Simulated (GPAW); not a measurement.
# Cost against accuracy in the optics of SiC (Moissanite 3C)

Aim: to see which settings the spectrum of SiC (Moissanite 3C) depends on, and what each costs.

Calculated with GPAW 26.7.0; DFT, revPBE, plane-wave PAW (GPAW data sets), scalar-relativistic, RPA, optical limit.

### Step 1. Set-up

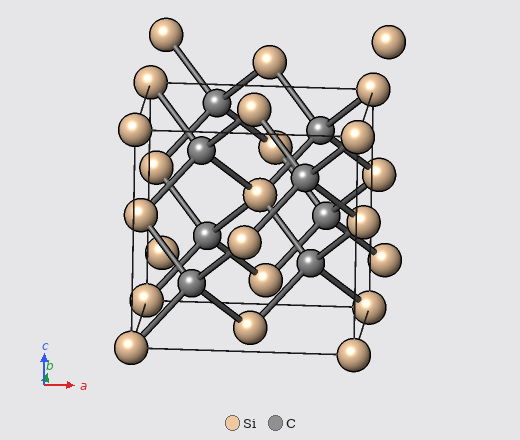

The starting structure, seen slightly off an axis (silicon light orange, carbon grey). 1×2×1 cells are drawn. This picture shows the conventional cell, with its axes. Bonds to atoms that aren't drawn are left out. Some periodic images of atoms are drawn too.

### Step 2. Ground state

The self-consistent density comes first; it also tells whether there is a gap, which decides the occupations and the need for a Drude term.

This step: DFT, revPBE, plane-wave PAW (GPAW data sets), scalar-relativistic, ground state (GPAW 26.7.0).

The input, gs.py:

```python
from ase import Atoms
from ase.dft.bandgap import bandgap
from gpaw import GPAW, PW, FermiDirac

atoms = Atoms(['Si', 'C'],
              cell=[[0.00000000, 2.17900000, 2.17900000],
                    [2.17900000, 0.00000000, 2.17900000],
                    [2.17900000, 2.17900000, 0.00000000]],
              scaled_positions=[[0.00000000, 0.00000000, 0.00000000],
                                [0.75000000, 0.75000000, 0.75000000]],
              pbc=[True, True, True])
atoms.calc = GPAW(mode=PW(500), xc='revPBE', kpts={'size': (9, 9, 9), 'gamma': True},
                  occupations=FermiDirac(0.05), maxiter=150, txt='gs.txt')
print('energy (eV)', atoms.get_potential_energy())
print('Fermi level (eV)', atoms.calc.get_fermi_level())
print('valence electrons', atoms.calc.get_number_of_electrons())
print('gap (eV)', bandgap(atoms.calc, output=None)[0])
print('direct gap (eV)', bandgap(atoms.calc, direct=True, output=None)[0])
atoms.calc.write('gs.gpw')
```

Launch:

```
> OMP_NUM_THREADS=1 python gs.py
```

Numbers of over 12 decimals in the logs are rounded to 6 here.

What it wrote:

```text
__  _  _
 | _ |_)|_||  |
 |__||  | ||/\| - 26.7.0

Versions:
  Python: 3.12.14
  ASE:    3.29.0
  Numpy:  2.5.5
  Scipy:  1.18.1
  Libxc:  7.0.0

Input parameters:
  mode=PW(ecut=500.0),
  kpts=MonkhorstPack(size=(9, 9, 9), gamma=True),
  maxiter=150,
  occupations=Occupations(name='fermi-dirac', width=0.05, fixmagmom=False),
  xc=XC(name='revPBE')

Diagonalizing LCAO Hamiltonian
Converting LCAO to pw mode

[...]
|          6 |        15.656 |     0.000 |
|          7 |        15.656 |     0.000 |

Gap: 1.500 eV
Transition (v -> c):
  (s=0, k=0, n=3, [0.00, 0.00, 0.00]) -> (s=0, k=30, n=4, [0.44, 0.44, 0.00])
Direct/indirect transitions are different
Direct gap: 4.629 eV
Transition at: (s=0, k=30, n=3, [0.44, 0.44, 0.00])

--- standard output ---
energy (eV) -14.285964
Fermi level (eV) 9.071773
valence electrons 8.0
gap (eV) 1.500014
direct gap (eV) 4.629307
[key lines of the parts left out:]
Converged in 8 steps
Free energy:     -14.285964
dipole moment: (-8.033990, -8.033990, -8.033990)  # |e|*Ang
```

The job ended after 3.9 s (1 thread of Arm Neoverse V1, shared host; peak memory 0.12 GiB).

Numbers from this step:

```
energy                 : -14.29 eV
Fermi energy           : 9.072 eV
gap on the k-mesh      : 1.500 eV
direct gap on the mesh : 4.629 eV
electrons              : 8
```

There is a gap, 1.50 eV on this mesh (points off the mesh can give less), so no carriers' term is needed.

### Step 3. Bands for the response

At the fixed density, many empty bands are solved on the mesh of the response, since the spectrum sums over them.

This step: DFT, revPBE, plane-wave PAW (GPAW data sets), scalar-relativistic, bands at fixed density (GPAW 26.7.0).

The input, nscf.py:

```python
from ase.dft.bandgap import bandgap
from gpaw import GPAW, FermiDirac

calc = GPAW('gs.gpw').fixed_density(kpts={'size': (16, 16, 16), 'gamma': True}, nbands=23, convergence={'bands': 17},
                                    occupations=FermiDirac(0.001), txt='nscf.txt')
print('gap (eV)', bandgap(calc, output=None)[0])
print('direct gap (eV)', bandgap(calc, direct=True, output=None)[0])
print('top band over the Fermi level (eV)', min(calc.get_eigenvalues(kpt=k)[16] for k in range(len(calc.get_ibz_k_points()))) - calc.get_fermi_level())
calc.write('full.gpw', mode='all')
```

Launch:

```
> OMP_NUM_THREADS=1 python nscf.py
```

What it wrote:

```text
Diagonalizing LCAO Hamiltonian
Converting LCAO to pw mode
convergence criteria:
- Maximum integral of absolute [eigenst]ate change: 4e-08 eV^2 / valence electron
maximum number of iterations: 150

SCF iterations
|iter     |      energy | eigst |  dens |
|iter:   1||             | +2.98 |       |
|iter:   2||             | +1.20 |       |
|iter:   3||             | -1.24 |       |
|iter:   4||             | -2.98 |       |
|iter:   5||             | -5.01 |       |
|iter:   6||             | -6.61 |       |
|iter:   7||             | -7.68c|       |
SCF steps: 7
  __  _  _
 | _ |_)|_||  |
 |__||  | ||/\| - 26.7.0

Versions:
  Python: 3.12.14
  ASE:    3.29.0
  Numpy:  2.5.5
  Scipy:  1.18.1
  Libxc:  7.0.0

Input parameters:
  mode=PW(ecut=500.0),
  convergence={'bands': 17},
  gpts=array([16, 16, 16]),
  kpts=MonkhorstPack(size=(16, 16, 16), gamma=True),
  maxiter=150,
  nbands=23,
  occupations=Occupations(name='fermi-dirac', width=0.001, fixmagmom=False),
  parallel={},
  xc=XC(name='revPBE')

--- standard output ---
gap (eV) 1.353565
direct gap (eV) 4.548912
top band over the Fermi level (eV) 26.894866
```

The job ended after 22 s (1 thread; peak memory 0.17 GiB).

Numbers from this step:

| Quantity | Value |
| --- | --- |
| gap on the k-mesh | 1.354 eV |
| direct gap on the mesh | 4.549 eV |

### Step 4. Dielectric function, RPA

Transitions between filled and empty bands, summed over the zone, give the optical response, so mesh, band count and broadening shape it.

The induced potential is part of this response.

This step: DFT, revPBE, plane-wave PAW (GPAW data sets), scalar-relativistic, RPA, optical limit (GPAW 26.7.0).

The input, df.py:

```python
from gpaw.response.df import DielectricFunction

df = DielectricFunction('full.gpw', frequencies={'type': 'nonlinear', 'domega0': 0.03, 'omega2': 8},
                        ecut=80,
                        eta=0.15,
                        nbands=17,
                        txt='df.txt')
for direction in ['x']:
    df.get_dielectric_function(xc='RPA', direction=direction, filename=f'df_{direction}.csv')
```

Launch:

```
> OMP_NUM_THREADS=1 python df.py
```

What it wrote:

```text
Using integrator: PointIntegrator
NonLinearFrequencyDescriptor(from 0.000 to 49.845 eV, 465 points)
Nonperiodic BCs:  [False False False]
Using integrator: PointIntegrator
NonLinearFrequencyDescriptor(from 0.000 to 49.845 eV, 465 points)
Nonperiodic BCs:  [False False False]

Calculating chi0 body with:
    Ground state adapter containing:
    Number of spins: 1
    Number of kpoints: 4096
    Number of irreducible kpoints: 145
    Number of completely occupied states: 4
    Number of partially occupied states: 4

    Linear response parametrization:
    q_c: [0.0, 0.0, 0.0]
[...]
Calculating chi0 optical extensions with:
    Ground state adapter containing:
    Number of spins: 1
    Number of kpoints: 4096
    Number of irreducible kpoints: 145
    Number of completely occupied states: 4
    Number of partially occupied states: 4

    Linear response parametrization:
    Number of frequency points: 465
    Planewave cutoff: 80.0
    Number of bands: 17
    Number of planewaves: 27
    Broadening (eta): 0.15
Integrating chi0 head and wings.

Symmetries of q_c:
    Direct symmetries (Uq -> q): 24
    Indirect symmetries (TUq -> q): 24
In total 48 allowed symmetries.

145 groups of equivalent kpoints. 96.4599609375% reduction.

Integral kind: spectral function wings
```

Run time: 4.8 s. Hardware: 1 thread; peak memory 0.21 GiB.

Read-outs, printed or worked out from the files:

| Item | Value |
| --- | --- |
| electronic dielectric constant ε∞, mean over x, y and z (by symmetry where fewer were run) | 6.600 |
| main peak of Im epsilon, first axis | 6.922 eV |
| centre of weight of the strongest loss peak in the window | 22.73 eV |

The Im ε, E ∥ x has structure finer than the step of the table below, so its rows give means over 2 eV, whole bins alone (the curve runs from 0 to 26.8 eV). Peaks (eV: height): 6.9: 19.7, 8.3: 13.0.

Values under the direct gap are tails of Lorentzian lines. The Im ε, E ∥ x by photon energy; means over each step:

```tsv
photon energy (eV)	Im ε, E ∥ x
2	0.0792
4	0.730
6	9.90
8	11.2
10	6.31
12	2.96
14	1.72
16	1.04
18	0.579
20	0.333
22	0.254
24	0.250
```

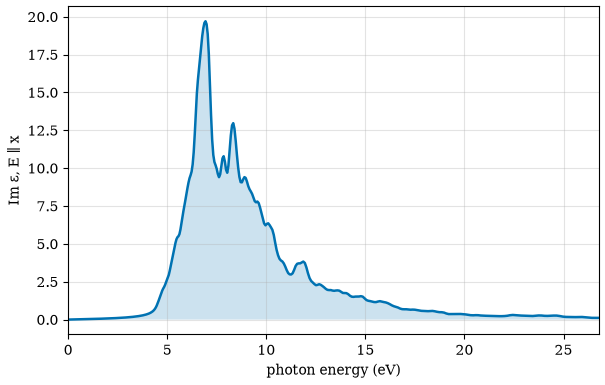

Im ε, E ∥ x, plotted against photon energy.

### Step 5. Long-range kernel, α = 0.35 with scissors of 0.5 eV

A model kernel that shifts strength to the edge, as excitons do.

This step: DFT, revPBE, plane-wave PAW (GPAW data sets), scalar-relativistic, linear-response TDDFT with the long-range kernel, α = 0.35, optical limit (GPAW 26.7.0).

df.py, as its differences from that of step 4:

```diff
@@ -6,4 +6,5 @@
                         nbands=17,
+                        eshift=0.5,
                         txt='df.txt')
 for direction in ['x']:
-    df.get_dielectric_function(xc='RPA', direction=direction, filename=f'df_{direction}.csv')
+    df.get_dielectric_function(xc='LR0.35', direction=direction, filename=f'df_{direction}.csv')
```

Launch:

```
> OMP_NUM_THREADS=1 python df.py
```

What it wrote:

```text
Using integrator: PointIntegrator
NonLinearFrequencyDescriptor(from 0.000 to 49.845 eV, 465 points)
Nonperiodic BCs:  [False False False]
Using integrator: PointIntegrator
NonLinearFrequencyDescriptor(from 0.000 to 49.845 eV, 465 points)
Nonperiodic BCs:  [False False False]

Calculating chi0 body with:
    Ground state adapter containing:
    Number of spins: 1
    Number of kpoints: 4096
    Number of irreducible kpoints: 145
    Number of completely occupied states: 4
    Number of partially occupied states: 4

    Linear response parametrization:
    q_c: [0.0, 0.0, 0.0]
[...]
Calculating chi0 optical extensions with:
    Ground state adapter containing:
    Number of spins: 1
    Number of kpoints: 4096
    Number of irreducible kpoints: 145
    Number of completely occupied states: 4
    Number of partially occupied states: 4

    Linear response parametrization:
    Number of frequency points: 465
    Planewave cutoff: 80.0
    Number of bands: 17
    Number of planewaves: 27
    Broadening (eta): 0.15
Integrating chi0 head and wings.

Symmetries of q_c:
    Direct symmetries (Uq -> q): 24
    Indirect symmetries (TUq -> q): 24
In total 48 allowed symmetries.

145 groups of equivalent kpoints. 96.4599609375% reduction.

Integral kind: spectral function wings
```

Run time: 4.4 s. Hardware: 1 thread; peak memory 0.21 GiB.

Read-outs, printed or worked out from the files:

| Item | Value |
| --- | --- |
| electronic dielectric constant ε∞, mean over x, y and z (by symmetry where fewer were run) | 7.183 |
| main peak of Im epsilon, first axis | 6.961 eV |
| centre of weight of the strongest loss peak in the window | 23.17 eV |

The Im ε has structure finer than the step of the table below, so its rows give means over 1 eV, whole bins alone (the curve runs from 0 to 26.8 eV). Peaks (eV: height): base run 6.9: 19.7, 8.3: 13.0; long-range kernel, α = 0.35 with scissors of 0.5 eV 7.0: 25.2.

The runs together. Im ε against photon energy; means over each step:

```tsv
photon energy (eV)	base run	long-range kernel, α = 0.35 with scissors of 0.5 eV
1	0.0324	0.0362
2	0.0753	0.0834
3	0.153	0.165
4	0.432	0.373
5	2.95	2.40
6	8.72	11.5
7	15.8	21.0
8	10.9	10.1
9	8.95	8.97
10	6.46	6.00
11	3.55	3.77
12	3.21	2.85
13	2.09	2.04
14	1.72	1.62
15	1.36	1.35
16	1.09	1.06
17	0.706	0.776
18	0.580	0.572
19	0.438	0.483
20	0.337	0.346
21	0.260	0.273
22	0.249	0.222
23	0.262	0.260
24	0.256	0.242
25	0.207	0.233
26	0.152	0.164
```

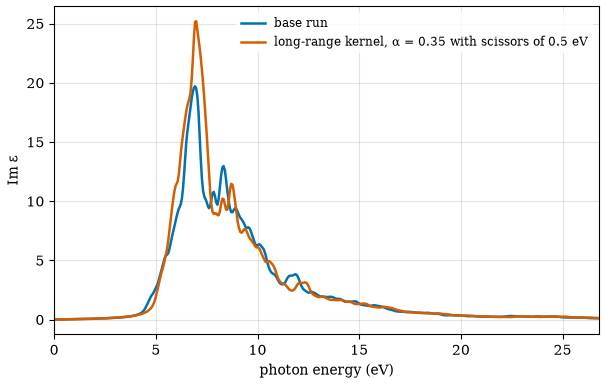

Im ε against photon energy.

ε∞ goes from 6.60 to 7.18, the main peak goes from 6.92 to 6.96 eV and the centre of weight of the strongest loss peak goes from 22.7 to 23.2 eV, at about the same cost with the bands' step included (this step alone took 4.4 s, against 4.8 s). Kernel and scissors change together here, so their effects are mixed.

### Step 6. Tetrahedron sum

Tetrahedron integration interpolates energies linearly between mesh points.

This step: DFT, revPBE, plane-wave PAW (GPAW data sets), scalar-relativistic, RPA, optical limit (GPAW 26.7.0).

The input, df.py:

```python
from gpaw.response.df import DielectricFunction

df = DielectricFunction('full.gpw', frequencies={'type': 'nonlinear', 'domega0': 0.03, 'omega2': 8},
                        ecut=80,
                        eta=0.15,
                        nbands=17,
                        integrationmode='tetrahedron integration',
                        txt='df.txt')
for direction in ['x']:
    df.get_dielectric_function(xc='RPA', direction=direction, filename=f'df_{direction}.csv')
```

Launch:

```
> OMP_NUM_THREADS=1 python df.py
```

What it wrote:

```text
Using integrator: TetrahedronIntegrator
NonLinearFrequencyDescriptor(from 0.000 to 49.845 eV, 465 points)
Nonperiodic BCs:  [False False False]
Using integrator: TetrahedronIntegrator
NonLinearFrequencyDescriptor(from 0.000 to 49.845 eV, 465 points)
Nonperiodic BCs:  [False False False]

Calculating chi0 body with:
    Ground state adapter containing:
    Number of spins: 1
    Number of kpoints: 4096
    Number of irreducible kpoints: 145
    Number of completely occupied states: 4
    Number of partially occupied states: 4

    Linear response parametrization:
[...]
Calculating chi0 optical extensions with:
    Ground state adapter containing:
    Number of spins: 1
    Number of kpoints: 4096
    Number of irreducible kpoints: 145
    Number of completely occupied states: 4
    Number of partially occupied states: 4

    Linear response parametrization:
    Number of frequency points: 465
    Planewave cutoff: 80.0
    Number of bands: 17
    Number of planewaves: 27
    Broadening (eta): 0.15
Integrating chi0 head and wings.

Symmetries of q_c:
    Direct symmetries (Uq -> q): 24
    Indirect symmetries (TUq -> q): 24
In total 48 allowed symmetries.

145 groups of equivalent kpoints. 96.4599609375% reduction.
```

Run time: 7.7 s. Hardware: 1 thread; peak memory 0.22 GiB.

Read-outs, printed or worked out from the files:

| Item | Value |
| --- | --- |
| electronic dielectric constant ε∞, mean over x, y and z (by symmetry where fewer were run) | 6.547 |
| main peak of Im epsilon, first axis | 6.912 eV |
| centre of weight of the strongest loss peak in the window | 22.88 eV |

The tetrahedron sum gives smoother curves; where it departs from the point sum, at least one of the two isn't converged on this mesh.

The Im ε has structure finer than the step of the table below, so its rows give means over 2 eV, whole bins alone (the curve runs from 0 to 26.8 eV). Peaks (eV: height): base run 6.9: 19.7, 8.3: 13.0; tetrahedron sum 6.9: 20.9, 8.3: 11.9.

The runs together. The Im ε by photon energy; means over each step:

```tsv
photon energy (eV)	base run	tetrahedron sum
2	0.0792	0.0755
4	0.730	0.578
6	9.90	9.55
8	11.2	11.4
10	6.31	6.49
12	2.96	3.03
14	1.72	1.75
16	1.04	1.07
18	0.579	0.582
20	0.333	0.342
22	0.254	0.253
24	0.250	0.253
```

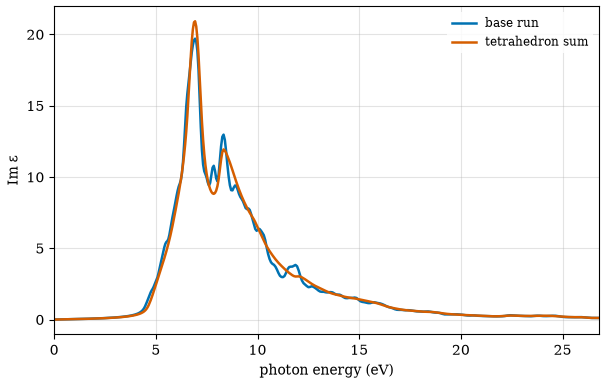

Im ε against photon energy.

ε∞ goes from 6.60 to 6.55, the main peak hardly moves (6.922 to 6.912 eV) and the centre of weight of the strongest loss peak goes from 22.7 to 22.9 eV, at about the same cost with the bands' step included (this step alone took 7.7 s, against 4.8 s).

### Step 7. Fewer bands

Transitions reach only as high as the empty bands summed, and the bands left out also lower the static response.

df.py, as its differences from that of step 6:

```diff
@@ -5,4 +5,3 @@
                         eta=0.15,
-                        nbands=17,
-                        integrationmode='tetrahedron integration',
+                        nbands=8,
                         txt='df.txt')
```

Launch:

```
> OMP_NUM_THREADS=1 python df.py
```

What it wrote:

```text
Using integrator: PointIntegrator
NonLinearFrequencyDescriptor(from 0.000 to 29.679 eV, 391 points)
Nonperiodic BCs:  [False False False]
Using integrator: PointIntegrator
NonLinearFrequencyDescriptor(from 0.000 to 29.679 eV, 391 points)
Nonperiodic BCs:  [False False False]

Calculating chi0 body with:
    Ground state adapter containing:
    Number of spins: 1
    Number of kpoints: 4096
    Number of irreducible kpoints: 145
    Number of completely occupied states: 4
    Number of partially occupied states: 4

    Linear response parametrization:
    q_c: [0.0, 0.0, 0.0]
[...]
Calculating chi0 optical extensions with:
    Ground state adapter containing:
    Number of spins: 1
    Number of kpoints: 4096
    Number of irreducible kpoints: 145
    Number of completely occupied states: 4
    Number of partially occupied states: 4

    Linear response parametrization:
    Number of frequency points: 391
    Planewave cutoff: 80.0
    Number of bands: 8
    Number of planewaves: 27
    Broadening (eta): 0.15
Integrating chi0 head and wings.

Symmetries of q_c:
    Direct symmetries (Uq -> q): 24
    Indirect symmetries (TUq -> q): 24
In total 48 allowed symmetries.

145 groups of equivalent kpoints. 96.4599609375% reduction.

Integral kind: spectral function wings
```

Run time: 4 s. Hardware: 1 thread; peak memory 0.21 GiB.

Read-outs, printed or worked out from the files:

| Quantity | Value |
| --- | --- |
| electronic dielectric constant ε∞, mean over x, y and z (by symmetry where fewer were run) | 6.483 |
| main peak of Im epsilon, first axis | 6.925 eV |

The runs together. Table of Im ε by photon energy; read off at these points:

```tsv
photon energy (eV)	base run	fewer bands
0.0	0	0
2.0	0.0741	0.0739
4.0	0.363	0.361
6.0	8.54	8.48
6.9	19.6	19.6
8.0	9.79	9.78
8.3	12.9	12.9
10.0	6.28	6.57
12.0	3.53	3.53
14.0	1.75	-
16.0	1.14	-
18.0	0.567	-
20.0	0.348	-
22.0	0.232	-
24.0	0.253	-
26.0	0.165	-
```

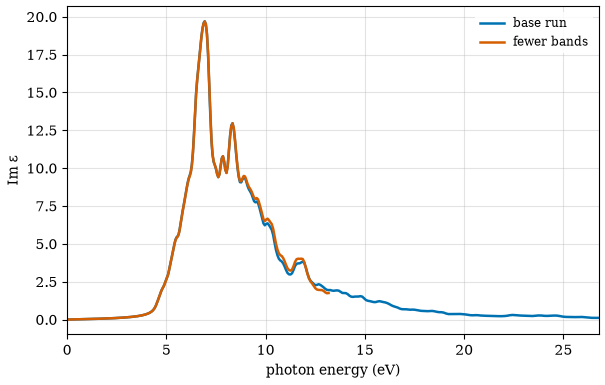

Im ε against photon energy.

ε∞ goes from 6.60 to 6.48 and the main peak stays at 6.92 eV, at about the same cost with the bands' step included (this step alone took 4 s, against 4.8 s).

### Step 8. The ladder

Times include the step that made the bands; memory is that of the last step alone.

Times are for 1 thread of Arm Neoverse V1, shared host. Results by setting:

```tsv
no.	run	electronic dielectric constant ε∞, mean over x, y and z (by symmetry where fewer were run)	main peak of Im epsilon, first axis (eV)	time	memory (GiB)
1	dielectric function, RPA	6.600	6.922	27 s	0.21
2	long-range kernel, α = 0.35 with scissors of 0.5 eV	7.183	6.961	27 s	0.21
3	tetrahedron sum	6.547	6.912	30 s	0.22
4	fewer bands	6.483	6.925	26 s	0.21
```

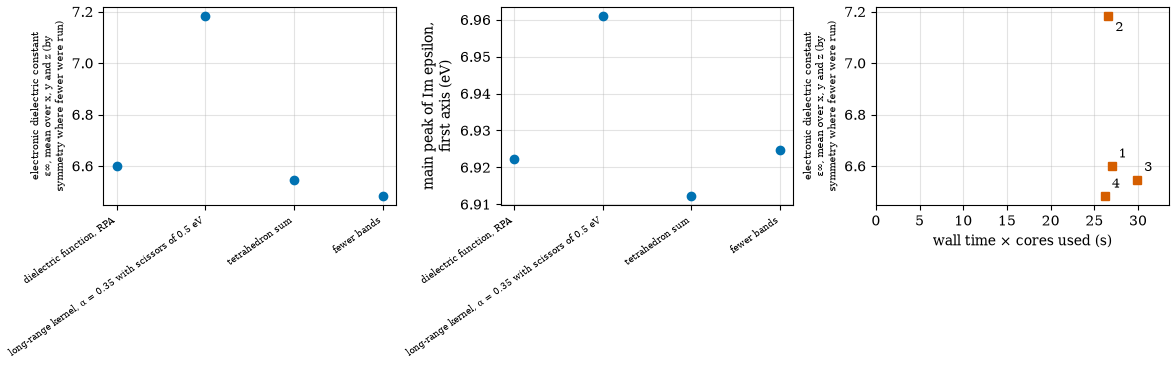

The series as plots; the last panel sets the first result against cost, with the runs numbered as in the table.

### Step 9. What came out

| Quantity | Value |
| --- | --- |
| electronic dielectric constant ε∞, mean over x, y and z (by symmetry where fewer were run) (RPA) | 6.60 |
| main peak of Im epsilon, first axis | 6.92 eV |
| centre of weight of the strongest loss peak in the window, first axis | 22.7 eV |

**Reading.** ε∞ moves most in “long-range kernel, α = 0.35 with scissors of 0.5 eV” (+9 %) and “fewer bands” (-2 %). It changes by under 1 % in “tetrahedron sum”. On the mesh the gap is 1.35 eV and the least direct gap 4.55 eV, so on this mesh the band edges lie at different points. Across the runs of step 8 the electronic dielectric constant ε∞, mean over x, y and z (by symmetry where fewer were run) runs from 6.48 (fewer bands) to 7.18 (long-range kernel, α = 0.35 with scissors of 0.5 eV). In the base spectrum excitons and phonon-assisted transitions are missing; revPBE gaps are as a rule too small, which pulls the onset down and ε∞ up. Long-range and bootstrap kernels model the attraction of electron and hole only roughly. The sum runs over mesh points, so small or evenly spaced maxima can still be ripples of the mesh. The curves end at 27 eV, about where the summed bands run out. Besides steps told in other documents, this task had 2 runs with a known fault of program or setting; those not told in a step above aren't shown.

[Machine, clock and banner lines and Python warnings are left out of the logs.]

[Logs are printed without paths, hosts, clocks, repeated set-up lines and the standing remarks that a program may print on its own settings, such as how far it seeks lower states.]

[Hosts, paths, dates, database ids (printed as entryN), source tags and the programs' standing remarks are cut or masked in the printed files.]
